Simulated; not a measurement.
# C2H6FNS: single points with varied inputs, part 2 of 2

Gaussian basis; the settings change from run to run.

## 7. B3LYP/6-31++G**

Set apart from the defaults: multiplicity 3, atoms shaken by 0.15 Å, a grid of angular degree 11, D4 dispersion, the search for lower states set to full.

Input file in.yaml:

```yaml
crystal:
  periodic: [false, false, false]
  atoms:
    - {symbol: C, position_ang: [-0.868338, -0.396590, 0.775617]}
    - {symbol: C, position_ang: [-0.082241, 0.294054, -0.000220]}
    - {symbol: N, position_ang: [1.477637, 0.122566, 0.700441]}
    - {symbol: F, position_ang: [-0.314076, 1.698583, -0.512977]}
    - {symbol: S, position_ang: [0.622321, -0.463217, -1.732768]}
    - {symbol: H, position_ang: [-1.336590, 0.370342, 1.568213]}
    - {symbol: H, position_ang: [-0.783386, -1.672301, 0.884205]}
    - {symbol: H, position_ang: [-1.752643, -0.301030, -0.113737]}
    - {symbol: H, position_ang: [2.017999, 0.806688, 0.111124]}
    - {symbol: H, position_ang: [1.098218, 0.404375, 1.385497]}
    - {symbol: H, position_ang: [-0.474839, -0.639126, -2.161708]}
basis:
  gaussian: {orbitals: "6-31++G**", final_grid: {core_spheres: 5, valence_spheres: 4, degree: 11}}
magnetization: {spin_polarized: true, initial_magnetization: 2}
hamiltonian: {xc: {name: B3LYP}, dispersion: d4}
scf: {lower_state_search: full}
output: {forces: true}
```

Started as:

```bash
> dft run in.yaml --threads 4 --pin off --events-out ev --progress --plain --max-ram 10444MiB
```

Standard output, cut to the lines that bear on the results:

```text
Functional definition: B3LYP
  name "B3LYP"
  cite "Stephens, Devlin, Chabalowski & Frisch, J. Phys. Chem. 98, 11623 (1994) doi:10.1021/j100096a001"
  cite "Becke, Phys. Rev. A 38, 3098 (1988) doi:10.1103/PhysRevA.38.3098"
  cite "Lee, Yang & Parr, Phys. Rev. B 37, 785 (1988) doi:10.1103/PhysRevB.37.785"
  cite "Vosko, Wilk & Nusair, Can. J. Phys. 58, 1200 (1980) doi:10.1139/p80-159"
[...]
1204 factors; integrals over basis functions are off by at most 1.1e-3 eV
[...]
mean field -17204.43704966 eV, -632.2513999887 hartree, gradient 1.7e-5 eV, S^2 2.007609; 12 other end points of the search recorded, 0 dependent functions left out
[...]
reference -17204.43736217 eV, -632.2514114734 hartree; 26, 24 occupied and 109, 111 virtual orbitals, 1204 factors
Total energy: -17204.80427705 eV, -632.2648953464 hartree
Atom 0 at    -0.868338    -0.396590     0.775617 Å, force    -9.371546    -2.442248     1.572567 eV/Å
Atom 1 at    -0.082241     0.294054    -0.000220 Å, force     9.773810     3.673441    -2.228608 eV/Å
Atom 2 at     1.477637     0.122566     0.700441 Å, force     3.299685    -3.332422   -15.334501 eV/Å
Atom 3 at    -0.314076     1.698583    -0.512977 Å, force    -0.192305    -2.548576     1.623134 eV/Å
Atom 4 at     0.622321    -0.463217    -1.732768 Å, force     6.942089    -0.162472    -0.644291 eV/Å
Atom 5 at    -1.336590     0.370342     1.568213 Å, force     0.574391    -2.535224    -0.251843 eV/Å
Atom 6 at    -0.783386    -1.672301     0.884205 Å, force     0.204454     3.945602     0.128744 eV/Å
Atom 7 at    -1.752643    -0.301030    -0.113737 Å, force     0.127193    -0.878576     2.278803 eV/Å
Atom 8 at     2.017999     0.806688     0.111124 Å, force    -0.259876    -0.656987     1.594570 eV/Å
Atom 9 at     1.098218     0.404375     1.385497 Å, force    -4.912440     5.900299    13.573985 eV/Å
Atom 10 at    -0.474839    -0.639126    -2.161708 Å, force    -6.185454    -0.962837    -2.312559 eV/Å
Dipole moment:    -0.272416    -0.133433     0.079999 e Å
```

Wall time 15 s (4 threads of AMD EPYC 7B13, shared host).

Largest force 16.036 eV/Å, dipole 1.51 D, ⟨S²⟩ 2.008.

## 8. wB97/6-31G*

Set apart from the defaults: charge +1, multiplicity 2.

Input file in.yaml:

```yaml
crystal:
  periodic: [false, false, false]
  atoms:
    - {symbol: C, position_ang: [-0.945147, -0.436741, 0.592527]}
    - {symbol: C, position_ang: [0.177354, 0.174579, -0.209643]}
    - {symbol: N, position_ang: [1.371830, 0.241836, 0.530163]}
    - {symbol: F, position_ang: [-0.265277, 1.449058, -0.610447]}
    - {symbol: S, position_ang: [0.579027, -0.762418, -1.723672]}
    - {symbol: H, position_ang: [-1.133173, 0.173483, 1.480768]}
    - {symbol: H, position_ang: [-0.679971, -1.448099, 0.895829]}
    - {symbol: H, position_ang: [-1.856721, -0.467983, -0.002805]}
    - {symbol: H, position_ang: [2.101651, 0.727448, 0.026729]}
    - {symbol: H, position_ang: [1.229431, 0.662401, 1.438629]}
    - {symbol: H, position_ang: [-0.513603, -0.370564, -2.397380]}
basis:
  gaussian: {orbitals: "6-31G*"}
total_charge: 1
magnetization: {spin_polarized: true, initial_magnetization: 1}
hamiltonian: {xc: {name: wB97}}
output: {forces: true}
```

Launched as before.

Standard output, cut to the lines that bear on the results:

```text
Functional definition: wB97
  name "wB97"
  cite "Chai & Head-Gordon, J. Chem. Phys. 128, 084106 (2008) doi:10.1063/1.2834918"
  cite "Becke, J. Chem. Phys. 107, 8554 (1997) doi:10.1063/1.475007"
[...]
  # The coefficients of nought are those of the uniform gas.
[...]
      + integral(e_c_pw_opposite_spin*poly(b97_u_opposite, 1, cos1, cos2, cos3, cos4))
1120 factors; their error is unknown
347 factors; integrals over basis functions are off by at most 1.3e-5 eV
[...]
mean field -17202.81721981 eV, -632.1918723397 hartree, gradient 2.1e-5 eV, S^2 0.755396; 2 other end points of the search recorded, 0 dependent functions left out
[...]
reference -17202.81721351 eV, -632.1918721084 hartree; 25, 24 occupied and 66, 67 virtual orbitals, 1120 factors
Total energy: -17202.81721351 eV, -632.1918721084 hartree
Atom 0 at    -0.945147    -0.436741     0.592527 Å, force    -0.204106    -0.750775    -0.534738 eV/Å
Atom 1 at     0.177354     0.174579    -0.209643 Å, force     0.018512     1.871202     1.727538 eV/Å
Atom 2 at     1.371830     0.241836     0.530163 Å, force    -0.002085    -0.549647    -0.697638 eV/Å
Atom 3 at    -0.265277     1.449058    -0.610447 Å, force     0.259537    -0.796569    -0.632416 eV/Å
Atom 4 at     0.579027    -0.762418    -1.723672 Å, force    -0.130282    -0.001037    -0.210994 eV/Å
Atom 5 at    -1.133173     0.173483     1.480768 Å, force     0.137952     0.147049    -0.040659 eV/Å
Atom 6 at    -0.679971    -1.448099     0.895829 Å, force    -0.013988    -0.196682     0.205040 eV/Å
Atom 7 at    -1.856721    -0.467983    -0.002805 Å, force    -0.262073     0.041806    -0.005915 eV/Å
Atom 8 at     2.101651     0.727448     0.026729 Å, force     0.346615     0.264979     0.092161 eV/Å
Atom 9 at     1.229431     0.662401     1.438629 Å, force    -0.025764     0.031645     0.253235 eV/Å
Atom 10 at    -0.513603    -0.370564    -2.397380 Å, force    -0.124319    -0.061972    -0.155614 eV/Å
Dipole moment:     0.016811    -0.340334    -0.382902 e Å
```

Wall time 4.8 s (4 threads of AMD EPYC 7B13, shared host).

Largest force 2.547 eV/Å, ⟨S²⟩ 0.755.

## 9. RPA/ANO-RCC-VTZP

This run has charge -1, multiplicity 2, a grid of angular degree 11, finite nuclei, the search for lower states set to full.

Edit in.yaml of step 8 so:

```diff
@@ -15,6 +15,7 @@
 basis:
-  gaussian: {orbitals: "6-31G*"}
-total_charge: 1
+  gaussian: {orbitals: ANO-RCC-VTZP, final_grid: {core_spheres: 5, valence_spheres: 4, degree: 11}, nuclear_model: gaussian}
+total_charge: -1
 magnetization: {spin_polarized: true, initial_magnetization: 1}
-hamiltonian: {xc: {name: wB97}}
-output: {forces: true}
+hamiltonian: {xc: {name: HF}}
+correlation: {method: rpa}
+scf: {lower_state_search: full}
```

Launched as before.

Standard output, cut to the lines that bear on the results:

```text
Functional definition: HF
  name "HF"
  cite "Fock, Z. Phys. 61, 126 (1930) doi:10.1007/BF01340294"
  parent pbe
[...]
1398 factors; integrals over basis functions are off by at most 1.0e-3 eV
[...]
mean field -17196.32482607 eV, -631.9532812704 hartree, gradient 7.9e-6 eV, S^2 0.750413; 17 other end points of the search recorded, 0 dependent functions left out
9 core orbitals not correlated: weight in the atoms' cores, before any rotation towards them, 1.000 or more for the frozen orbitals, at most 0.000 for the correlated occupied ones
reference -17196.32482607 eV, -631.9532812704 hartree; 17, 16 occupied and 212, 213 virtual orbitals, 1398 factors
Total energy: -17228.69227406 eV, -633.1427630448 hartree
Relativity: scalar
```

Wall time 42 s (4 threads of AMD EPYC 7B13, shared host); peak memory 0.94 GiB.

⟨S²⟩ 0.750.

## 10. wB97/def2-mTZVPP

Options: charge -1, multiplicity 2, high accuracy.

Edit in.yaml of step 9 so:

```diff
@@ -15,7 +15,6 @@
 basis:
-  gaussian: {orbitals: ANO-RCC-VTZP, final_grid: {core_spheres: 5, valence_spheres: 4, degree: 11}, nuclear_model: gaussian}
+  gaussian: {orbitals: def2-mTZVPP}
 total_charge: -1
 magnetization: {spin_polarized: true, initial_magnetization: 1}
-hamiltonian: {xc: {name: HF}}
-correlation: {method: rpa}
-scf: {lower_state_search: full}
+hamiltonian: {xc: {name: wB97}}
+accuracy: high
```

Same command.

Standard output, cut to the lines that bear on the results:

```text
Functional definition: wB97
  name "wB97"
  cite "Chai & Head-Gordon, J. Chem. Phys. 128, 084106 (2008) doi:10.1063/1.2834918"
  cite "Becke, J. Chem. Phys. 107, 8554 (1997) doi:10.1063/1.475007"
[...]
  # The coefficients of nought are those of the uniform gas.
[...]
      + integral(e_c_pw_opposite_spin*poly(b97_u_opposite, 1, cos1, cos2, cos3, cos4))
3086 factors; integrals over basis functions are off by at most 6.3e-9 eV
668 factors; integrals over basis functions are off by at most 2.2e-9 eV
[...]
mean field -17212.97119387 eV, -632.5650240037 hartree, gradient 9.5e-8 eV, S^2 0.754657; 2 other end points of the search recorded, 0 dependent functions left out
reference -17212.97119316 eV, -632.5650239777 hartree; 26, 25 occupied and 117, 118 virtual orbitals, 3086 factors
Total energy: -17212.97119316 eV, -632.5650239777 hartree
```

It took 23 s on 4 threads of AMD EPYC 7B13, shared host; peak memory 1.2 GiB.

⟨S²⟩ 0.755.

## 11. The runs in one table

```csv
level,charge,multiplicity,geometry,functions,energy (eV),time
wB97X-V/def2-TZVP,0,1,relaxed,197,-17213.765,5.5 s
B97M-V/STO-3G,0,1,relaxed,35,-17007.850,1.5 s
SPW92/def2-TZVP,0,3,shaken,197,-17124.844,2.9 s
r2SCANh/aug-cc-pVTZ,0,1,relaxed,372,-17213.067,7 s
B3LYP5/ANO-RCC-VTZP,0,3,relaxed,238,-17241.941,69 s
B3LYP/6-31++G**,0,3,shaken,135,-17204.804,15 s
wB97/6-31G*,1,2,relaxed,91,-17202.817,4.8 s
RPA/ANO-RCC-VTZP,-1,2,relaxed,238,-17228.692,42 s
wB97/def2-mTZVPP,-1,2,relaxed,143,-17212.971,23 s
```

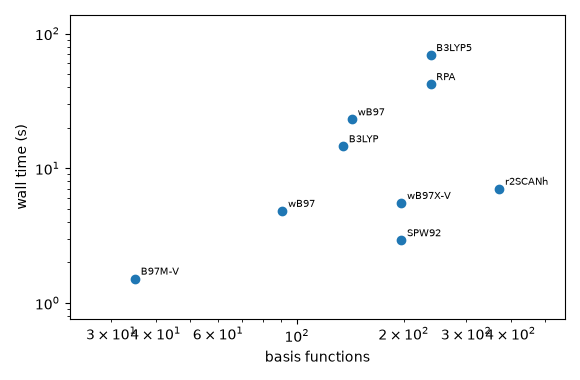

Wall time against the number of basis functions (shared host).

## 12. Summary of results

The summary covers parts 1 to 2.

| quantity | value |
| --- | --- |
| runs | 9 |
| quickest | B97M-V/STO-3G, 1.5 s |
| slowest | B3LYP5/ANO-RCC-VTZP, 69 s |
| spread of total energies, same state and geometry | 205.9 eV |
| dipole, same state and geometry | 1.29 to 1.53 D |

In words: Run time spans a factor of 46, from B97M-V/STO-3G to B3LYP5/ANO-RCC-VTZP. The jobs differ in tasks and options as well as level. Total energies at one charge and spin differ by 206 eV between levels, so only differences within one level mean anything. At the PBE0-D4/def2-TZVP geometry and in the same state, the sound runs without point charges leave forces up to 2.80 eV/Å (B97M-V/STO-3G). At that geometry and state the dipole changes by 18 % between the lowest and highest value.
